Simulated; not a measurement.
System: C lifted off a slab of content Pb₄.

Structure:
```
CELL_PARAMETERS angstrom
3.47220 0.00000 0.00000
-1.73610 3.00700 0.00000
0.00000 0.00000 27.59080
ATOMIC_POSITIONS crystal
Pb 0.66667 0.33333 0.30807
Pb 0.33333 0.66667 0.41186
Pb 0.66667 0.33333 0.51866
Pb 0.33333 0.66667 0.61600
C 0.33333 0.16667 0.66335
```

One of the inputs:
```
crystal:
  lattice:
    - [3.4721652883, 0.0, 0.0]
    - [-1.7360826441, 3.0069833458, 0.0]
    - [0.0, 0.0, 27.590822732]
  atoms:
    - { symbol: Pb, position: [0.6666666667, 0.3333333334, 0.3080734519] }
    - { symbol: Pb, position: [0.3333333333, 0.6666666666, 0.4118618603] }
    - { symbol: Pb, position: [0.6666666667, 0.3333333334, 0.5186604416] }
    - { symbol: Pb, position: [0.3333333333, 0.6666666666, 0.6160008606] }
    - { symbol: C, position: [0.3333333333, 1.1666666666, 0.6887244272] }
basis:
  ecutwfc: 420
kpoints:
  mp_grid: { grid: [9, 9, 1] }
hamiltonian:
  xc: pbesol
scf:
  occupations: { method: gaussian, width: 0.1 }
output:
  forces: true
  stress: true
  eigenvalues: true
efield:
  axis: 3
  dipole_correction: true
```

How it was computed, with an electronic-structure code: energy and normal force of an adatom against its height over the highest atom of the given rigid slab, above the lowest point of a coarse grid of places, energies count from that point, plane waves with PAW datasets, Γ-centred k mesh. Level: PBEsol, no spin polarisation.

- wave cutoff: 420 eV
- k mesh: 9×9×1
- occupations: Gaussian
- smearing width: 0.1 eV
- boundary: dipole corrected
- adsorbate: C

What does the calculation give for the energy and force along normal against height? The height takes the values 0.757, 1.007, 1.307, 1.607, 2.007, 2.507, 3.307, 4.307 Å.

The energy is 0.868 eV at height 0.757 Å and 2.853 eV at 4.307 Å; the lowest computed point is at height 1.307 Å (0.000 eV), in a single well. The force along normal goes from 2.763 eV/Å at height 0.757 Å to −0.146 eV/Å at 4.307 Å, not monotonically, with a low of −1.710 eV/Å at 2.007 Å, and changes sign near 1.3 Å.

```json
{"height (Å)": "0.757", "energy (eV)": "0.868", "force along normal (eV/Å)": "2.763"}
{"height (Å)": "1.007", "energy (eV)": "0.274", "force along normal (eV/Å)": "1.825"}
{"height (Å)": "1.307", "energy (eV)": "0.000", "force along normal (eV/Å)": "-0.003"}
{"height (Å)": "1.607", "energy (eV)": "0.198", "force along normal (eV/Å)": "-1.261"}
{"height (Å)": "2.007", "energy (eV)": "0.813", "force along normal (eV/Å)": "-1.710"}
{"height (Å)": "2.507", "energy (eV)": "1.631", "force along normal (eV/Å)": "-1.500"}
{"height (Å)": "3.307", "energy (eV)": "2.504", "force along normal (eV/Å)": "-0.675"}
{"height (Å)": "4.307", "energy (eV)": "2.853", "force along normal (eV/Å)": "-0.146"}
```

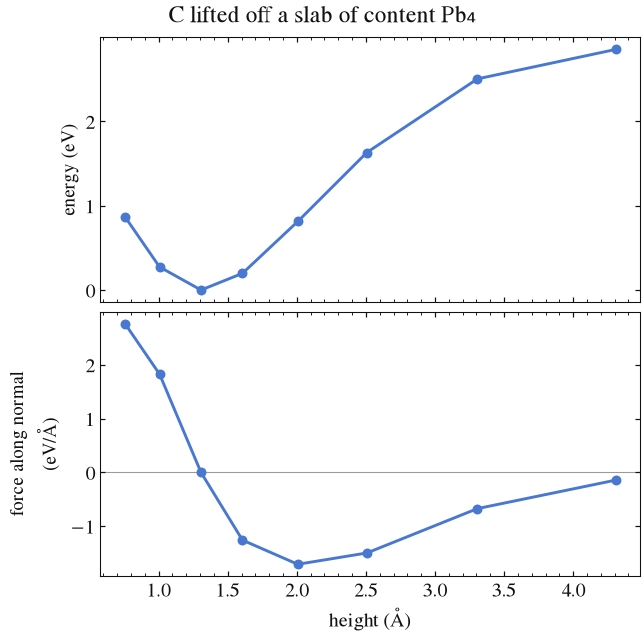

Limits of the calculation: without spin the lifted atom lies too high.

Wall time of the runs with 5 atoms in the input: PBEsol single point (7 runs), 21 to 26 s each; PBEsol relaxation, 88 s. They ran on one thread (processor not recorded). The times give a sense of scale, and aren't a controlled comparison. The program was a development build.
